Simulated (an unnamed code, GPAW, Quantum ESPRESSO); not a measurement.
# Bands by layer and vacuum level of monolayer ZrBr, part 3 of 6

Aim: the bands that angle-resolved photoemission would see on monolayer ZrBr, and the vacuum level.

unnamed code, Quantum ESPRESSO 7.5 and GPAW 26.7.0; DFT, LDA, plane-wave PAW, default files, scalar-relativistic (the session's first sound run).

So far. Step 2 (The crystal that the slab is cut from): At the Fermi level the DOS is 3.56 states/eV a cell, and on the broadened curves Zr 4d holds 89 % of the total there. Step 4 (Layer-resolved bands, DOS and potential): The largest force component on a free atom is 0.098 eV/Å. The relaxation held a dispersion term that this run leaves out, so the two needn't agree; the term doesn't enter the levels.

### 5. Quantum ESPRESSO: self-consistent run

This step: DFT, LDA, plane waves, ultrasoft GBRV pseudopotentials, scalar-relativistic (Quantum ESPRESSO 7.5).

The main run's cell is run in Quantum ESPRESSO, with other potentials, to see which digits hang on the program.

scf.in reads:

```
&control
  calculation = 'scf'
  prefix = 'pes'
  outdir = './tmp'
  pseudo_dir = './pp'
  tprnfor = .true.
/
&system
  ibrav = 0
  nat = 4
  ntyp = 2
  ecutwfc = 40.0
  ecutrho = 200.0
  occupations = 'smearing'
  nbnd = 27
  smearing = 'fd'
  degauss = 0.00367
/
&electrons
  conv_thr = 4e-09
  mixing_beta = 0.3
  electron_maxstep = 120
  mixing_mode = 'local-TF'
/
ATOMIC_SPECIES
Br 79.9040 br_lda_v1.4.uspp.F.UPF
Zr 91.2240 zr_lda_v1.uspp.F.UPF
CELL_PARAMETERS angstrom
 3.454387154 0.000000000 0.000000000
 -1.727193577 2.991587030 0.000000000
 0.000000000 0.000000000 21.341300547
ATOMIC_POSITIONS crystal
Br 0.333333333 0.666666667 0.643654355
Zr 0.666666667 0.333333333 0.556314616
Zr 0.333333333 0.666666667 0.443685384
Br 0.666666667 0.333333333 0.356345645
K_POINTS automatic
12 12 1 0 0 0
```

Command:

```console
$ OMP_NUM_THREADS=1 mpirun -n 8 pw.x -nk 8 -in scf.in > scf.out
```

Log:

```text
Program PWSCF v.7.5 starts

     This program is part of the open-source Quantum ESPRESSO suite
     for quantum simulation of materials; please cite
         "P. Giannozzi et al., J. Phys.:Condens. Matter 21 395502 (2009);
         "P. Giannozzi et al., J. Phys.:Condens. Matter 29 465901 (2017);
         "P. Giannozzi et al., J. Chem. Phys. 152 154105 (2020);
          URL
     in publications or presentations arising from this work. More details at

     Parallel version (MPI & OpenMP), running on       8 processor cores
     Number of MPI processes:                 8
     Threads/MPI process:                     1

     MPI processes distributed on     1 nodes
     13339 MiB available memory on the printing compute node when the environment starts

     Current dimensions of program PWSCF are:
     Max number of different atomic species (ntypx) = 10
     Max number of k-points (npk) =  40000
     Max angular momentum in pseudopotentials (lmaxx) =  4
     Message from routine setup:
     using ibrav=0 with symmetry is DISCOURAGED, use correct ibrav instead

     K-points division:     npool     =       8
     Subspace diagonalization in iterative solution of the eigenvalue problem:
     a serial algorithm will be used

     G-vector sticks info
     --------------------
     sticks:   dense  smooth     PW     G-vecs:    dense   smooth      PW
     Sum         583     475    151                71119    50833    8507

     Using Slab Decomposition

     bravais-lattice index     =            0
     lattice parameter (alat)  =       6.5278  a.u.
     unit-cell volume          =    1488.2988 (a.u.)^3
     number of atoms/cell      =            4
     number of atomic types    =            2
     number of electrons       =        38.00
     number of Kohn-Sham states=           27
     kinetic-energy cutoff     =      40.0000  Ry
     charge density cutoff     =     200.0000  Ry
     scf convergence threshold =      4.0E-09
     mixing beta               =       0.3000
     number of iterations used =            8  local-TF  mixing
     Exchange-correlation= SLA  PZ   NOGX NOGC
                           (   1   1   0   0   0   0   0)

     celldm(1)=   6.527846  celldm(2)=   0.000000  celldm(3)=   0.000000
     celldm(4)=   0.000000  celldm(5)=   0.000000  celldm(6)=   0.000000

     crystal axes: (cart. coord. in units of alat)
               a(1) = (   1.000000   0.000000   0.000000 )
               a(2) = (  -0.500000   0.866025   0.000000 )
               a(3) = (   0.000000   0.000000   6.178028 )

     reciprocal axes: (cart. coord. in units 2 pi/alat)
               b(1) = (  1.000000  0.577350 -0.000000 )
               b(2) = (  0.000000  1.154701  0.000000 )
               b(3) = (  0.000000 -0.000000  0.161864 )

     PseudoPot. # 1 for Br read from file:
     ./pp/br_lda_v1.4.uspp.F.UPF
     Pseudo is Ultrasoft + core correction, Zval =  7.0
     Generated by new atomic code, or converted to UPF format
     Using radial grid of  879 points,  6 beta functions with:
                l(1) =   0
                l(2) =   0
                l(3) =   1
                l(4) =   1
                l(5) =   2
                l(6) =   2
     Q(r) pseudized with  8 coefficients,  rinner =    1.100   1.100   1.100
                                                       1.100   1.100

     PseudoPot. # 2 for Zr read from file:
     ./pp/zr_lda_v1.uspp.F.UPF
     Pseudo is Ultrasoft + core correction, Zval = 12.0
     Generated by new atomic code, or converted to UPF format
     Using radial grid of  887 points,  6 beta functions with:
                l(1) =   0
                l(2) =   0
                l(3) =   1
                l(4) =   1
                l(5) =   2
                l(6) =   2
     Q(r) pseudized with  6 coefficients,  rinner =    1.200   1.200   1.200
                                                       1.200   1.200

     atomic species   valence    mass     pseudopotential
     Br                7.00    79.90400     Br( 1.00)
     Zr               12.00    91.22400     Zr( 1.00)

     12 Sym. Ops., with inversion, found

   Cartesian axes

     site n.     atom                  positions (alat units)
         1        Br     tau(   1) = (  -0.0000000   0.5773503   3.9765146  )
         2        Zr     tau(   2) = (   0.5000000   0.2886751   3.4369273  )
         3        Zr     tau(   3) = (  -0.0000000   0.5773503   2.7411007  )
         4        Br     tau(   4) = (   0.5000000   0.2886751   2.2015134  )

     number of k points=    19  Fermi-Dirac smearing, width (Ry)=  0.0037
                       cart. coord. in units 2pi/alat
        k(    1) = (   0.0000000   0.0000000   0.0000000), wk =   0.0138889
        k(    2) = (   0.0000000   0.0962250   0.0000000), wk =   0.0833333
        k(    3) = (   0.0000000   0.1924501   0.0000000), wk =   0.0833333
        k(    4) = (   0.0000000   0.2886751   0.0000000), wk =   0.0833333
        k(    5) = (   0.0000000   0.3849002   0.0000000), wk =   0.0833333
        k(    6) = (   0.0000000   0.4811252   0.0000000), wk =   0.0833333
        k(    7) = (   0.0000000  -0.5773503   0.0000000), wk =   0.0416667
        k(    8) = (   0.0833333   0.1443376   0.0000000), wk =   0.0833333
        k(    9) = (   0.0833333   0.2405626   0.0000000), wk =   0.1666667
        k(   10) = (   0.0833333   0.3367877   0.0000000), wk =   0.1666667
        k(   11) = (   0.0833333   0.4330127   0.0000000), wk =   0.1666667
        k(   12) = (   0.0833333   0.5292377   0.0000000), wk =   0.1666667
        k(   13) = (   0.1666667   0.2886751   0.0000000), wk =   0.0833333
        k(   14) = (   0.1666667   0.3849002   0.0000000), wk =   0.1666667
        k(   15) = (   0.1666667   0.4811252   0.0000000), wk =   0.1666667
        k(   16) = (   0.1666667   0.5773503   0.0000000), wk =   0.0833333
        k(   17) = (   0.2500000   0.4330127   0.0000000), wk =   0.0833333
        k(   18) = (   0.2500000   0.5292377   0.0000000), wk =   0.1666667
        k(   19) = (   0.3333333   0.5773503   0.0000000), wk =   0.0277778

     Dense  grid:    71119 G-vectors     FFT dimensions: (  30,  30, 192)

     Smooth grid:    50833 G-vectors     FFT dimensions: (  27,  27, 180)

     Initial potential from superposition of free atoms

     starting charge      37.9964, renormalised to      38.0000

     negative rho (up, down):  1.192E-01 0.000E+00
     Starting wfcs are   34 randomized atomic wfcs

[...]
total energy              =    -291.99478505 Ry
     estimated scf accuracy    <       0.00091574 Ry

     iteration #  9     ecut=    40.00 Ry     beta= 0.30
     Davidson diagonalization with overlap
     ethr =  2.41E-06,  avg # of iterations =  3.7

     negative rho (up, down):  1.263E-01 0.000E+00

     total energy              =    -291.99490634 Ry
     estimated scf accuracy    <       0.00032423 Ry

     iteration # 10     ecut=    40.00 Ry     beta= 0.30
     Davidson diagonalization with overlap
     ethr =  8.53E-07,  avg # of iterations =  1.0

     negative rho (up, down):  1.217E-01 0.000E+00

     total energy              =    -291.99485239 Ry
     estimated scf accuracy    <       0.00024961 Ry

     iteration # 11     ecut=    40.00 Ry     beta= 0.30
     Davidson diagonalization with overlap
     ethr =  6.57E-07,  avg # of iterations =  2.0

     negative rho (up, down):  1.215E-01 0.000E+00

     total energy              =    -291.99488605 Ry
     estimated scf accuracy    <       0.00000869 Ry

     iteration # 12     ecut=    40.00 Ry     beta= 0.30
     Davidson diagonalization with overlap
     ethr =  2.29E-08,  avg # of iterations =  1.7

     negative rho (up, down):  1.209E-01 0.000E+00

     total energy              =    -291.99488858 Ry
     estimated scf accuracy    <       0.00000393 Ry

     iteration # 13     ecut=    40.00 Ry     beta= 0.30
     Davidson diagonalization with overlap
     ethr =  1.03E-08,  avg # of iterations =  2.0

     negative rho (up, down):  1.209E-01 0.000E+00

     total energy              =    -291.99488921 Ry
     estimated scf accuracy    <       0.00000014 Ry

     iteration # 14     ecut=    40.00 Ry     beta= 0.30
     Davidson diagonalization with overlap
     ethr =  3.61E-10,  avg # of iterations =  2.3

     negative rho (up, down):  1.209E-01 0.000E+00

     total energy              =    -291.99488924 Ry
     estimated scf accuracy    <       0.00000001 Ry

     iteration # 15     ecut=    40.00 Ry     beta= 0.30
     Davidson diagonalization with overlap
     ethr =  3.67E-11,  avg # of iterations =  2.3

     negative rho (up, down):  1.209E-01 0.000E+00

     End of self-consistent calculation

          k = 0.0000 0.0000 0.0000 (  6441 PWs)   bands (ev):

   -46.9640 -46.8734 -25.3440 -24.8600 -24.8600 -24.8534 -24.7530 -24.7530
   -14.9540 -14.9195  -4.1247  -3.7369  -1.0542  -1.0542  -0.9675  -0.9675
    -0.0436   0.6047   2.5438   2.5438   2.9573   3.0717   3.0717   4.8594
     4.8594   5.0773   5.0773

          k = 0.0000 0.0962 0.0000 (  6423 PWs)   bands (ev):

   -46.9600 -46.8721 -25.3331 -24.9283 -24.8688 -24.8136 -24.7792 -24.7566
   -14.9095 -14.8790  -4.0226  -3.6694  -1.4768  -1.3043  -1.1025  -1.0292
     0.0954   0.6774   2.3903   2.5752   2.6357   3.1905   3.3024   4.6702
     4.8879   4.9418   5.1893

          k = 0.0000 0.1925 0.0000 (  6409 PWs)   bands (ev):

   -46.9490 -46.8690 -25.3041 -25.0242 -24.8921 -24.8522 -24.7915 -24.7670
   -14.7856 -14.7652  -3.7495  -3.4968  -2.3027  -2.0887  -1.2357  -1.1987
     0.1960   0.8586   2.0625   2.2250   2.7224   3.5218   3.5310   4.5133
     4.9659   5.0626   5.4567

          k = 0.0000 0.2887 0.0000 (  6359 PWs)   bands (ev):

   -46.9331 -46.8655 -25.2707 -25.1315 -24.9347 -24.9228 -24.7927 -24.7820
   -14.6101 -14.6015  -3.4103  -3.3343  -3.1626  -2.9297  -1.4266  -1.4167
     0.2214   0.9322   1.7076   2.0781   2.9847   3.8932   4.0425   4.5198
     5.1195   5.3649   5.7442

          k = 0.0000 0.3849 0.0000 (  6336 PWs)   bands (ev):

   -46.9158 -46.8635 -25.2618 -25.2268 -24.9847 -24.9524 -24.8100 -24.7979
   -14.4275 -14.4248  -3.9397  -3.8050  -3.0964  -3.0350  -1.6441  -1.5945
     0.3402   0.7291   1.3786   2.3832   3.2349   4.5400   4.6841   4.6991
     5.4177   5.6069   5.9578

          k = 0.0000 0.4811 0.0000 (  6336 PWs)   bands (ev):

   -46.9012 -46.8639 -25.3075 -25.2683 -24.9802 -24.9736 -24.8374 -24.8098
[...]
5.7515   5.7658   6.0987

          k = 0.0000-0.5774 0.0000 (  6354 PWs)   bands (ev):

[...]
5.8093   6.2083   6.3574

          k = 0.0833 0.1443 0.0000 (  6393 PWs)   bands (ev):

[...]
4.9105   5.0385   5.3597

          k = 0.0833 0.2406 0.0000 (  6385 PWs)   bands (ev):

[...]
5.0101   5.3499   5.6137

          k = 0.0833 0.3368 0.0000 (  6360 PWs)   bands (ev):

[...]
5.3316   5.6534   5.8376

          k = 0.0833 0.4330 0.0000 (  6347 PWs)   bands (ev):

[...]
5.7372   5.8937   6.0503

          k = 0.0833 0.5292 0.0000 (  6326 PWs)   bands (ev):

[...]
5.7728   5.9044   6.5693

          k = 0.1667 0.2887 0.0000 (  6359 PWs)   bands (ev):

[...]
5.2883   5.7500   5.7711

          k = 0.1667 0.3849 0.0000 (  6362 PWs)   bands (ev):

[...]
5.7615   5.8707   6.2301

          k = 0.1667 0.4811 0.0000 (  6346 PWs)   bands (ev):

[...]
5.8482   6.0427   6.9223

          k = 0.1667 0.5774 0.0000 (  6328 PWs)   bands (ev):

[...]
5.8000   5.8151   7.1684

          k = 0.2500 0.4330 0.0000 (  6355 PWs)   bands (ev):

[...]
-14.2390 -14.2344  -4.0240  -3.9898  -2.8863  -2.8622  -2.8048  -2.6659
     0.5877   1.2220   1.3761   2.5775   2.9300   4.5856   4.6919   5.5696
     5.8871   6.0920   7.1315

          k = 0.2500 0.5292 0.0000 (  6347 PWs)   bands (ev):

   -46.8841 -46.8686 -25.2587 -25.2397 -25.1279 -24.9475 -24.8922 -24.8433
   -14.1660 -14.1623  -4.0743  -4.0529  -3.1691  -3.0983  -2.7493  -2.7372
     0.6785   1.2426   1.3392   2.9245   2.9690   4.9355   5.0889   5.3912
     5.6540   5.8358   7.5928

          k = 0.3333 0.5774 0.0000 (  6330 PWs)   bands (ev):

   -46.8751 -46.8751 -25.2316 -25.2316 -25.1710 -24.9641 -24.8693 -24.8693
   -14.1374 -14.1374  -3.8661  -3.7931  -3.5425  -3.5425  -2.7137  -2.7137
     0.6739   1.3711   1.3711   2.9666   3.0518   5.1537   5.1537   5.2713
     5.5039   5.5039   7.9882

     the Fermi energy is     2.0588 ev

!    total energy              =    -291.99488925 Ry
     estimated scf accuracy    <          4.0E-09 Ry
     smearing contrib. (-TS)   =      -0.00154237 Ry
     internal energy E=F+TS    =    -291.99334688 Ry

     The total energy is F=E-TS. E is the sum of the following terms:
     one-electron contribution =   -1438.40914875 Ry
     hartree contribution      =     722.31391099 Ry
     xc contribution           =     -87.14182717 Ry
     ewald contribution        =     511.24371804 Ry

     convergence has been achieved in  15 iterations

     negative rho (up, down):  1.209E-01 0.000E+00

     Forces acting on atoms (cartesian axes, Ry/au):

     atom    1 type  1   force =     0.00000000    0.00000000    0.00452299
     atom    2 type  2   force =     0.00000000    0.00000000    0.00163966
     atom    3 type  2   force =     0.00000000    0.00000000   -0.00163966
     atom    4 type  1   force =     0.00000000    0.00000000   -0.00452299

     Total force =     0.006804     Total SCF correction =     0.000144

     XML data file, charge density, pseudopotentials, collected wavefunctions

     Called by init_run:

     Called by electrons:

     Called by c_bands:

     Called by *egterg:

     Called by h_psi:

     General routines

     Parallel routines

=------------------------------------------------------------------------------=
   JOB DONE.
=------------------------------------------------------------------------------=
```

This step gave:

| Property | Result |
| --- | --- |
| free energy | -3972.7929 eV |
| Fermi energy | 2.059 eV |

### 6. Quantum ESPRESSO: planar potential

pp.x writes the bare plus Hartree potential and average.x takes its planar mean, whose flat part in the vacuum is the vacuum level.

pp.in reads:

```
&inputpp
  prefix = 'pes'
  outdir = './tmp'
  filplot = 'v.dat'
  plot_num = 11
/
```

average.in reads:

```
1
v.dat
1.0
400
3
3.779
```

Command:

```console
$ OMP_NUM_THREADS=1 pp.x -in pp.in > pp.out
$ OMP_NUM_THREADS=1 average.x < average.in > average.out
```

Log:

```text
[banner, memory and clock lines left out]
Program POST-PROC v.7.5 starts

          URL

     ./tmp/pes.save/

     IMPORTANT: XC functional enforced from input :
     Exchange-correlation= PZ
                           (   1   1   0   0   0   0   0)
     Any further DFT definition will be discarded
     Please, verify this is what you really want

     G-vector sticks info

     negative rho (up, down):  1.209E-01 0.000E+00

     Calling punch_plot, plot_num =  11
     Writing data to file  v.dat
     Message from routine chdens:
     namelist plot not found or invalid, exiting
```

This step gave:

```
work function, upper face : 4.290 eV
work function, lower face : 4.290 eV
```

The planar mean, electrostatic potential oscillates, so the rows of the table below give means over windows of 2 Å about each position, cut where the curve ends. Its maxima inside the range that stand out by 2 % of the span (Å: eV): 7.6: 6.96, 8.4: -3.77, 10.7: -0.0873, 12.9: -3.77, 13.8: 6.96. Its minima: 7.0: -2.73, 8.2: -4.89, 9.4: -23.0, 11.9: -23.0, 13.1: -4.89, 14.3: -2.73.

From the Fermi level. The planar mean, electrostatic potential by z; means over each step:

```tsv
z (Å)	planar mean, electrostatic potential (eV)
0	4.29
2	4.29
4	4.29
6	3.08
8	-1.57
10	-10.5
12	-12.4
14	0.901
16	4.14
18	4.29
20	4.29
```

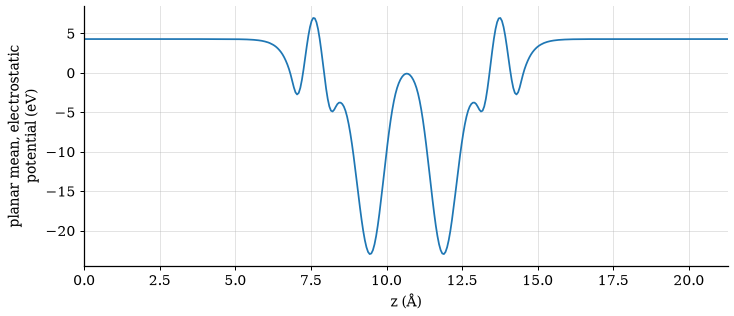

Planar mean, electrostatic potential against z.

[end of part 3 of 6]

[Logs are printed without paths, hosts, clocks, repeated set-up lines and the standing remarks that a program may print on its own settings, such as how far it seeks lower states.]

[Hosts, paths, dates, database ids (printed as entryN), source tags and the programs' standing remarks are cut or masked in the printed files.]

[Maps of the electrostatic potential energy from the unnamed code leave out the sawtooth potential of an applied field or a dipole correction, so their vacuum need not be flat; work functions include it.]
